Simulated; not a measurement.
## Run report: C2H6OSSi, molecular dynamics (part 1 of 2)

- system: C2H6OSSi
- method: RKS BLYP-d3bj/def2-SVP

The geometry comes from this level: PBE0-D4/def2-TZVP.

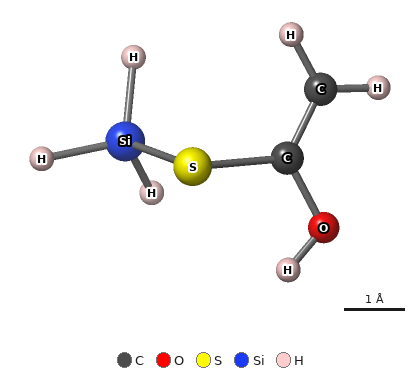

*The starting structure (ball-and-stick view, seen at a tilt).*

Bond lengths as drawn: C–C 1.33 Å, C–H 1.08 Å, C–O 1.35 Å, C–S 1.78 Å, H–O 0.96 Å, H–Si 1.48 Å and S–Si 2.14 Å.

**Input file**
```yaml
crystal:
  periodic: [false, false, false]
  atoms:
    - {symbol: C, position_ang: [-1.333000, 1.195812, 0.115566]}
    - {symbol: C, position_ang: [-0.201454, 0.953743, -0.536575]}
    - {symbol: O, position_ang: [-0.136742, 0.984587, -1.886997]}
    - {symbol: S, position_ang: [1.341552, 0.595809, 0.283416]}
    - {symbol: Si, position_ang: [0.872208, -1.435459, 0.774429]}
    - {symbol: H, position_ang: [-2.242114, 1.404274, -0.434479]}
    - {symbol: H, position_ang: [-1.354154, 1.198382, 1.194236]}
    - {symbol: H, position_ang: [0.749334, 0.723784, -2.156937]}
    - {symbol: H, position_ang: [0.405126, -2.153081, -0.437093]}
    - {symbol: H, position_ang: [2.135262, -2.032260, 1.277904]}
    - {symbol: H, position_ang: [-0.170518, -1.492591, 1.827131]}
basis:
  gaussian: {orbitals: def2-SVP}
hamiltonian: {xc: {name: BLYP}, dispersion: d3bj}
md: {timestep: 0.5 fs, n_steps: 30, ensemble: nvt_nose_hoover, temperature: 300, initial_velocities: maxwell_boltzmann, seed: 58}
```

Hardware: 4 threads of Arm Neoverse V2, 23 GiB of memory available, shared host.

Launched with:
```bash
dft run in.yaml --threads 4 --pin off --events-out ev --progress --plain --max-ram 10444MiB
```

**What the program printed**
```
Functional definition: BLYP
  name "BLYP"
  cite "Becke, Phys. Rev. A 38, 3098 (1988) doi:10.1103/PhysRevA.38.3098"
  cite "Lee, Yang & Parr, Phys. Rev. B 37, 785 (1988) doi:10.1103/PhysRevB.37.785"
  parameter beta = 0.0042
  parameter a = 0.04918
  parameter b = 0.132
  parameter c = 0.2533
  parameter d = 0.349
  exchange = b88_x(beta = beta)
  correlation = lyp_c(a = a, b = b, c = c, d = d)
1208 factors; their error is unknown
mean field evaluation 1: about -22911.0802 eV, gradient 6.3e1 eV
mean field evaluation 2: about -22864.3702 eV, gradient 1.4e2 eV
mean field evaluation 4: about -22919.5239 eV, gradient 2.0e1 eV
mean field evaluation 8: about -22920.5803 eV, gradient 1.8e-1 eV
mean field evaluation 16: about -22920.5003 eV, gradient 1.4e-3 eV
mean field -22920.50028538 eV, -842.3128494146 hartree, gradient 5.6e-5 eV, S^2 0.000000; 0 other end points of the search recorded, 0 dependent functions left out
the calculation of the forces begins
reference -22920.50062492 eV, -842.3128618926 hartree; 28, 28 occupied and 80, 80 virtual orbitals, 1208 factors
md step     0: t =     0.00 fs  T =   300.0 K  F+E_penalty+E_count = -22921.12039031 eV  E_kin = 0.349002 eV  conserved = -22920.77138831 eV  (29 SCF iters)
these checks for a lower state are left out or cut short: starts, cluster_reference, orbital_swaps, neighbouring_geometries, increment
1208 factors; their error is unknown
mean field -22920.48751312 eV, -842.3123800426 hartree, gradient 9.0e-6 eV, S^2 0.000000; 0 other end points of the search recorded, 0 dependent functions left out
the calculation of the forces begins
reference -22920.48785233 eV, -842.3123925083 hartree; 28, 28 occupied and 80, 80 virtual orbitals, 1208 factors
md step     1: t =     0.50 fs  T =   289.2 K  F+E_penalty+E_count = -22921.10746085 eV  E_kin = 0.336415 eV  conserved = -22920.77104621 eV  (33 SCF iters)
[... from here on the SCF iterations and repeated set-up lines of each step are left out, up to the last step ...]
md step     2: t =     1.00 fs  T =   274.1 K  F+E_penalty+E_count = -22921.08950291 eV  E_kin = 0.318868 eV  conserved = -22920.77063527 eV  (32 SCF iters)
md step     3: t =     1.50 fs  T =   260.0 K  F+E_penalty+E_count = -22921.07287031 eV  E_kin = 0.302487 eV  conserved = -22920.77038564 eV  (33 SCF iters)
md step     4: t =     2.00 fs  T =   250.1 K  F+E_penalty+E_count = -22921.06141765 eV  E_kin = 0.291003 eV  conserved = -22920.77042103 eV  (32 SCF iters)
md step     5: t =     2.50 fs  T =   244.1 K  F+E_penalty+E_count = -22921.05467026 eV  E_kin = 0.284022 eV  conserved = -22920.77066049 eV  (33 SCF iters)
md step     6: t =     3.00 fs  T =   239.1 K  F+E_penalty+E_count = -22921.04899496 eV  E_kin = 0.278116 eV  conserved = -22920.77090063 eV  (33 SCF iters)
md step     7: t =     3.50 fs  T =   231.8 K  F+E_penalty+E_count = -22921.04061485 eV  E_kin = 0.269665 eV  conserved = -22920.77098264 eV  (33 SCF iters)
md step     8: t =     4.00 fs  T =   221.1 K  F+E_penalty+E_count = -22921.02807084 eV  E_kin = 0.257240 eV  conserved = -22920.77087745 eV  (33 SCF iters)
md step     9: t =     4.50 fs  T =   208.2 K  F+E_penalty+E_count = -22921.01277321 eV  E_kin = 0.242175 eV  conserved = -22920.77066069 eV  (33 SCF iters)
md step    10: t =     5.00 fs  T =   195.6 K  F+E_penalty+E_count = -22920.99793537 eV  E_kin = 0.227578 eV  conserved = -22920.77043829 eV  (33 SCF iters)
md step    11: t =     5.50 fs  T =   186.3 K  F+E_penalty+E_count = -22920.98694879 eV  E_kin = 0.216757 eV  conserved = -22920.77029506 eV  (33 SCF iters)
md step    12: t =     6.00 fs  T =   182.1 K  F+E_penalty+E_count = -22920.98203626 eV  E_kin = 0.211891 eV  conserved = -22920.77027317 eV  (34 SCF iters)
md step    13: t =     6.50 fs  T =   183.4 K  F+E_penalty+E_count = -22920.98353762 eV  E_kin = 0.213319 eV  conserved = -22920.77037593 eV  (34 SCF iters)
md step    14: t =     7.00 fs  T =   188.6 K  F+E_penalty+E_count = -22920.98982380 eV  E_kin = 0.219438 eV  conserved = -22920.77057625 eV  (34 SCF iters)
md step    15: t =     7.50 fs  T =   195.2 K  F+E_penalty+E_count = -22920.99772655 eV  E_kin = 0.227135 eV  conserved = -22920.77082182 eV  (33 SCF iters)
md step    16: t =     8.00 fs  T =   200.0 K  F+E_penalty+E_count = -22921.00339462 eV  E_kin = 0.232630 eV  conserved = -22920.77103834 eV  (33 SCF iters)
md step    17: t =     8.50 fs  T =   200.0 K  F+E_penalty+E_count = -22921.00349965 eV  E_kin = 0.232683 eV  conserved = -22920.77113958 eV  (31 SCF iters)
md step    18: t =     9.00 fs  T =   194.2 K  F+E_penalty+E_count = -22920.99657629 eV  E_kin = 0.225889 eV  conserved = -22920.77106158 eV  (34 SCF iters)
md step    19: t =     9.50 fs  T =   183.6 K  F+E_penalty+E_count = -22920.98393870 eV  E_kin = 0.213547 eV  conserved = -22920.77081936 eV  (33 SCF iters)
md step    20: t =    10.00 fs  T =   171.3 K  F+E_penalty+E_count = -22920.96936606 eV  E_kin = 0.199314 eV  conserved = -22920.77053438 eV  (34 SCF iters)
md step    21: t =    10.50 fs  T =   161.1 K  F+E_penalty+E_count = -22920.95721839 eV  E_kin = 0.187380 eV  conserved = -22920.77037569 eV  (34 SCF iters)
md step    22: t =    11.00 fs  T =   154.8 K  F+E_penalty+E_count = -22920.94991648 eV  E_kin = 0.180081 eV  conserved = -22920.77042922 eV  (34 SCF iters)
md step    23: t =    11.50 fs  T =   151.9 K  F+E_penalty+E_count = -22920.94666521 eV  E_kin = 0.176692 eV  conserved = -22920.77062597 eV  (35 SCF iters)
md step    24: t =    12.00 fs  T =   149.9 K  F+E_penalty+E_count = -22920.94445987 eV  E_kin = 0.174369 eV  conserved = -22920.77080620 eV  (33 SCF iters)
md step    25: t =    12.50 fs  T =   146.5 K  F+E_penalty+E_count = -22920.94045020 eV  E_kin = 0.170381 eV  conserved = -22920.77085035 eV  (34 SCF iters)
md step    26: t =    13.00 fs  T =   140.9 K  F+E_penalty+E_count = -22920.93378941 eV  E_kin = 0.163897 eV  conserved = -22920.77074266 eV  (33 SCF iters)
md step    27: t =    13.50 fs  T =   134.4 K  F+E_penalty+E_count = -22920.92596825 eV  E_kin = 0.156343 eV  conserved = -22920.77054467 eV  (34 SCF iters)
md step    28: t =    14.00 fs  T =   129.4 K  F+E_penalty+E_count = -22920.91994064 eV  E_kin = 0.150592 eV  conserved = -22920.77033941 eV  (34 SCF iters)
md step    29: t =    14.50 fs  T =   128.7 K  F+E_penalty+E_count = -22920.91885088 eV  E_kin = 0.149721 eV  conserved = -22920.77019456 eV  (34 SCF iters)
these checks for a lower state are left out or cut short: starts, cluster_reference, orbital_swaps, neighbouring_geometries, increment
1208 factors; their error is unknown
mean field -22920.31780473 eV, -842.3061433743 hartree, gradient 1.3e-5 eV, S^2 0.000000; 0 other end points of the search recorded, 0 dependent functions left out
the calculation of the forces begins
reference -22920.31814860 eV, -842.3061560114 hartree; 28, 28 occupied and 80, 80 virtual orbitals, 1208 factors
1208 factors; their error is unknown
mean field evaluation 256: about -22920.1211 eV, gradient 1.0e1 eV
mean field -22920.31780473 eV, -842.3061433743 hartree, gradient 1.4e-5 eV, S^2 0.000000; 1 other end points of the search recorded, 0 dependent functions left out
the calculation of the forces begins
reference -22920.31814860 eV, -842.3061560114 hartree; 28, 28 occupied and 80, 80 virtual orbitals, 1208 factors
md step    30: t =    15.00 fs  T =   134.0 K  F+E_penalty+E_count = -22920.92494123 eV  E_kin = 0.155932 eV  conserved = -22920.77015302 eV  (31 SCF iters)
```

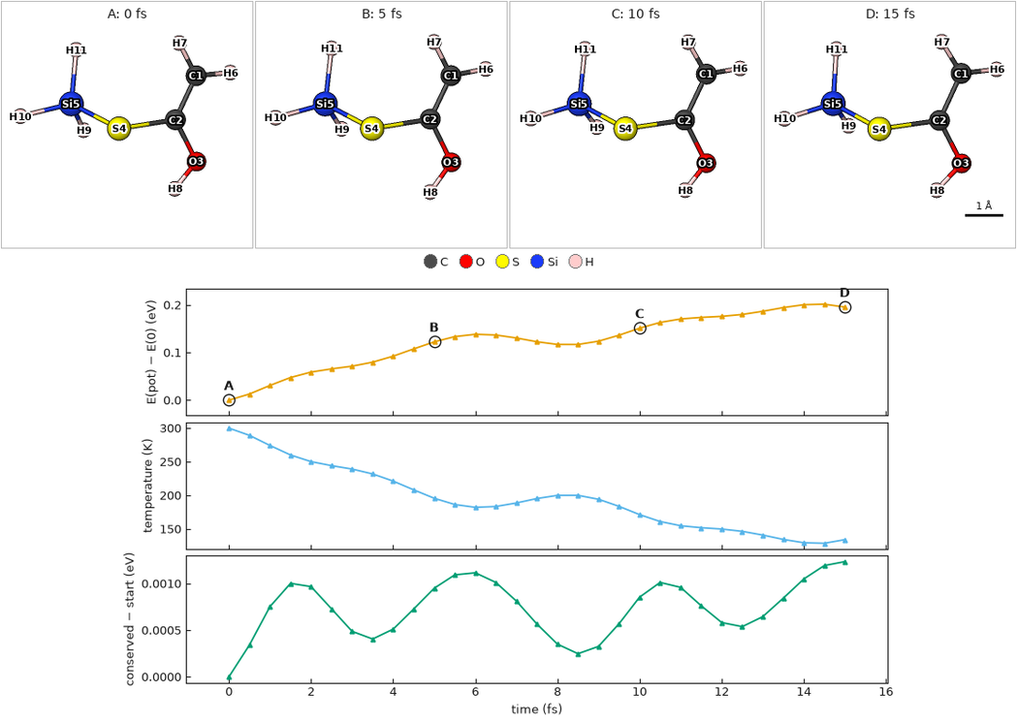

*Frames of the molecular dynamics (ball-and-stick, seen on its broad side) above the curves, on which the letters mark them.*

The trajectory kept here has 31 frames over 15 fs. The temperature starts at 300 K, ranges from 129 to 300 K and averages 161 K over the second half. The potential energy ends 0.195 eV above its first value. The conserved quantity stays within 0.0012 eV. After an unweighted best fit of the last frame on the first, the root-mean-square displacement is 0.09 Å.

```
Total energy: -22920.92528510 eV, -842.3284678664 hartree
Atom 0 at    -1.428587     1.219472     0.130247 Å, force     1.939050    -0.607601    -1.509532 eV/Å
Atom 1 at    -0.245837     0.941031    -0.586696 Å, force    -1.509940     0.892605     1.400017 eV/Å
Atom 2 at    -0.149074     1.033683    -1.954231 Å, force     1.519216    -0.643939     0.436356 eV/Å
Atom 3 at     1.394469     0.572706     0.309405 Å, force    -0.997953     0.796151    -0.899726 eV/Å
Atom 4 at     0.880826    -1.449346     0.792599 Å, force    -0.002843     0.173876     0.260980 eV/Å
Atom 5 at    -2.384860     1.427671    -0.423917 Å, force     0.702236    -0.120496     0.457572 eV/Å
Atom 6 at    -1.364370     1.206249     1.232383 Å, force    -0.237611     0.008861    -0.301028 eV/Å
Atom 7 at     0.806303     0.750344    -2.157909 Å, force    -1.418774     0.404751     0.103639 eV/Å
Atom 8 at     0.284141    -2.127739    -0.377094 Å, force     0.028174    -0.283174    -0.254308 eV/Å
Atom 9 at     2.206566    -1.935241     1.239446 Å, force     0.180175    -0.479012     0.056143 eV/Å
Atom 10 at    -0.084452    -1.460756     1.914440 Å, force    -0.201732    -0.142022     0.249887 eV/Å
Dipole moment:     0.133701    -0.256203    -0.033732 e Å
```

**Trajectory as extended XYZ (Å, eV, eV/Å), 31 frames, from step=0 to step=30**
```
11
Properties=species:S:1:pos:R:3:forces:R:3 step=0 time_fs=0.0 energy=-22921.12039 temperature=300.0
C    -1.3330    1.1958    0.1156   -0.6981   0.1517   0.4808
C    -0.2015    0.9537   -0.5366    0.3718  -0.0351  -0.4418
O    -0.1367    0.9846   -1.8870   -0.6430   0.2234  -0.5908
S     1.3416    0.5958    0.2834    0.8981   0.3766   0.2831
Si    0.8722   -1.4355    0.7744   -0.0342  -0.3172   0.1173
H    -2.2421    1.4043   -0.4345   -0.4786   0.1054  -0.2910
H    -1.3542    1.1984    1.1942   -0.0460   0.0095   0.5807
H     0.7493    0.7238   -2.1569    0.6925  -0.2000  -0.2096
H     0.4051   -2.1531   -0.4371   -0.0885  -0.1414  -0.2031
H     2.1353   -2.0323    1.2779    0.2080  -0.1265   0.0872
H    -0.1705   -1.4926    1.8271   -0.1822  -0.0464   0.1871
11
Properties=species:S:1:pos:R:3:forces:R:3 step=1 time_fs=0.5 energy=-22921.10746 temperature=289.2
C    -1.3329    1.1962    0.1144   -1.1516   0.2406   0.3552
C    -0.2066    0.9532   -0.5359    0.7815  -0.0928  -0.7017
O    -0.1357    0.9860   -1.8890   -1.1961   0.3694  -0.3371
S     1.3433    0.5943    0.2846    0.7829   0.4199   0.2245
Si    0.8727   -1.4358    0.7747   -0.0577  -0.2730   0.1522
H    -2.2538    1.4053   -0.4275   -0.2737   0.0649  -0.2364
H    -1.3572    1.2003    1.1876   -0.0168  -0.0020   0.7934
H     0.7395    0.7294   -2.1641    1.1681  -0.3431  -0.3012
H     0.3954   -2.1459   -0.4388   -0.0622  -0.1568  -0.1719
H     2.1443   -2.0172    1.2789    0.1648  -0.1568   0.0693
H    -0.1710   -1.4841    1.8312   -0.1392  -0.0703   0.1538
11
Properties=species:S:1:pos:R:3:forces:R:3 step=2 time_fs=1.0 energy=-22921.08950 temperature=274.1
C    -1.3330    1.1966    0.1132   -1.6071   0.3298   0.2782
C    -0.2116    0.9526   -0.5354    1.1740  -0.1472  -0.9490
O    -0.1348    0.9874   -1.8911   -1.6101   0.4740  -0.1267
S     1.3452    0.5928    0.2857    0.6703   0.4613   0.1673
Si    0.8731   -1.4362    0.7749   -0.0804  -0.2380   0.1882
H    -2.2661    1.4065   -0.4210   -0.0513   0.0209  -0.1726
H    -1.3602    1.2023    1.1829    0.0112  -0.0125   0.9392
H     0.7324    0.7342   -2.1720    1.5041  -0.4451  -0.3545
H     0.3854   -2.1391   -0.4410   -0.0321  -0.1664  -0.1319
H     2.1537   -2.0025    1.2801    0.1117  -0.1829   0.0479
H    -0.1717   -1.4758    1.8356   -0.0903  -0.0939   0.1139
11
Properties=species:S:1:pos:R:3:forces:R:3 step=3 time_fs=1.5 energy=-22921.07287 temperature=260.0
C    -1.3334    1.1971    0.1121   -2.0343   0.4125   0.2733
C    -0.2163    0.9520   -0.5351    1.5374  -0.1959  -1.1733
O    -0.1342    0.9889   -1.8933   -1.8128   0.5172   0.0094
S     1.3471    0.5914    0.2869    0.5611   0.5007   0.1119
Si    0.8735   -1.4367    0.7752   -0.1016  -0.2106   0.2237
H    -2.2785    1.4077   -0.4150    0.1678  -0.0219  -0.1101
H    -1.3632    1.2042    1.1804    0.0384  -0.0223   0.9996
H     0.7289    0.7380   -2.1807    1.6301  -0.4858  -0.3433
H     0.3754   -2.1327   -0.4434    0.0010  -0.1712  -0.0848
H     2.1634   -1.9883    1.2814    0.0507  -0.2056   0.0237
H    -0.1727   -1.4677    1.8403   -0.0378  -0.1172   0.0698
11
Properties=species:S:1:pos:R:3:forces:R:3 step=4 time_fs=2.0 energy=-22921.06142 temperature=250.1
C    -1.3343    1.1976    0.1111   -2.4056   0.4829   0.3499
C    -0.2208    0.9513   -0.5350    1.8588  -0.2363  -1.3644
O    -0.1338    0.9905   -1.8954   -1.7753   0.4917   0.0544
S     1.3490    0.5900    0.2880    0.4557   0.5380   0.0581
Si    0.8739   -1.4371    0.7755   -0.1207  -0.1891   0.2578
H    -2.2905    1.4089   -0.4093    0.3658  -0.0599  -0.0571
H    -1.3661    1.2061    1.1803    0.0649  -0.0316   0.9672
H     0.7294    0.7405   -2.1903    1.5192  -0.4581  -0.2546
H     0.3655   -2.1267   -0.4461    0.0366  -0.1720  -0.0327
H     2.1732   -1.9745    1.2828   -0.0156  -0.2256  -0.0023
H    -0.1738   -1.4599    1.8451    0.0161  -0.1400   0.0237
11
Properties=species:S:1:pos:R:3:forces:R:3 step=5 time_fs=2.5 energy=-22921.05467 temperature=244.1
C    -1.3356    1.1983    0.1102   -2.6971   0.5359   0.5014
C    -0.2248    0.9506   -0.5352    2.1259  -0.2658  -1.5135
O    -0.1337    0.9921   -1.8975   -1.5240   0.4062   0.0126
S     1.3509    0.5886    0.2892    0.3547   0.5730   0.0056
Si    0.8744   -1.4376    0.7758   -0.1375  -0.1716   0.2892
H    -2.3017    1.4100   -0.4036    0.5295  -0.0901  -0.0190
H    -1.3689    1.2078    1.1826    0.0908  -0.0406   0.8474
H     0.7334    0.7420   -2.2004    1.1998  -0.3709  -0.0947
H     0.3556   -2.1211   -0.4489    0.0736  -0.1698   0.0223
H     2.1830   -1.9613    1.2841   -0.0847  -0.2440  -0.0289
H    -0.1748   -1.4524    1.8500    0.0691  -0.1622  -0.0224
11
Properties=species:S:1:pos:R:3:forces:R:3 step=6 time_fs=3.0 energy=-22921.04900 temperature=239.1
C    -1.3375    1.1990    0.1093   -2.8899   0.5676   0.7084
C    -0.2285    0.9499   -0.5357    2.3274  -0.2820  -1.6141
O    -0.1339    0.9938   -1.8996   -1.1283   0.2811  -0.0933
S     1.3529    0.5873    0.2904    0.2581   0.6058  -0.0458
Si    0.8748   -1.4380    0.7761   -0.1516  -0.1565   0.3171
H    -2.3116    1.4108   -0.3981    0.6495  -0.1108   0.0010
H    -1.3715    1.2095    1.1868    0.1152  -0.0491   0.6574
H     0.7404    0.7426   -2.2108    0.7431  -0.2451   0.1130
H     0.3458   -2.1159   -0.4516    0.1110  -0.1658   0.0778
H     2.1926   -1.9487    1.2854   -0.1539  -0.2615  -0.0553
H    -0.1757   -1.4453    1.8549    0.1192  -0.1835  -0.0662
11
Properties=species:S:1:pos:R:3:forces:R:3 step=7 time_fs=3.5 energy=-22921.04062 temperature=231.8
C    -1.3400    1.1999    0.1086   -2.9699   0.5748   0.9434
C    -0.2317    0.9490   -0.5365    2.4547  -0.2827  -1.6620
O    -0.1342    0.9956   -1.9017   -0.6724   0.1407  -0.2307
S     1.3549    0.5860    0.2916    0.1661   0.6365  -0.0966
Si    0.8752   -1.4385    0.7765   -0.1629  -0.1425   0.3410
H    -2.3199    1.4114   -0.3925    0.7201  -0.1211   0.0015
H    -1.3737    1.2111    1.1927    0.1372  -0.0572   0.4213
H     0.7491    0.7426   -2.2209    0.2350  -0.1054   0.3369
H     0.3364   -2.1112   -0.4541    0.1480  -0.1609   0.1318
H     2.2018   -1.9367    1.2866   -0.2205  -0.2786  -0.0803
H    -0.1763   -1.4387    1.8596    0.1647  -0.2037  -0.1061
11
Properties=species:S:1:pos:R:3:forces:R:3 step=8 time_fs=4.0 energy=-22921.02807 temperature=221.1
C    -1.3430    1.2009    0.1081   -2.9287   0.5559   1.1774
C    -0.2343    0.9482   -0.5377    2.5025  -0.2665  -1.6561
O    -0.1346    0.9974   -1.9039   -0.2302   0.0060  -0.3688
S     1.3570    0.5848    0.2927    0.0787   0.6653  -0.1472
Si    0.8755   -1.4390    0.7768   -0.1714  -0.1285   0.3602
H    -2.3265    1.4117   -0.3869    0.7383  -0.1204  -0.0177
H    -1.3757    1.2125    1.1995    0.1553  -0.0644   0.1661
H     0.7584    0.7424   -2.2303   -0.2496   0.0271   0.5478
H     0.3273   -2.1068   -0.4563    0.1834  -0.1560   0.1820
H     2.2104   -1.9254    1.2875   -0.2823  -0.2958  -0.1032
H    -0.1765   -1.4325    1.8641    0.2040  -0.2226  -0.1406
11
Properties=species:S:1:pos:R:3:forces:R:3 step=9 time_fs=4.5 energy=-22921.01277 temperature=208.2
C    -1.3466    1.2020    0.1078   -2.7641   0.5102   1.3847
C    -0.2365    0.9472   -0.5392    2.4697  -0.2330  -1.5978
O    -0.1350    0.9991   -1.9061    0.1472  -0.1091  -0.4838
S     1.3590    0.5836    0.2939   -0.0043   0.6922  -0.1977
Si    0.8759   -1.4395    0.7773   -0.1771  -0.1135   0.3746
H    -2.3313    1.4116   -0.3813    0.7038  -0.1090  -0.0559
H    -1.3773    1.2138    1.2068    0.1684  -0.0705  -0.0837
H     0.7670    0.7422   -2.2383   -0.6588   0.1381   0.7240
H     0.3186   -2.1027   -0.4580    0.2165  -0.1519   0.2270
H     2.2184   -1.9147    1.2882   -0.3372  -0.3136  -0.1231
H    -0.1762   -1.4269    1.8682    0.2360  -0.2400  -0.1683
```

The run behind this (11 atoms in its input) took 31 s of wall time on 4 threads of Arm Neoverse V2. The machine was shared with other jobs. The program was a development build.
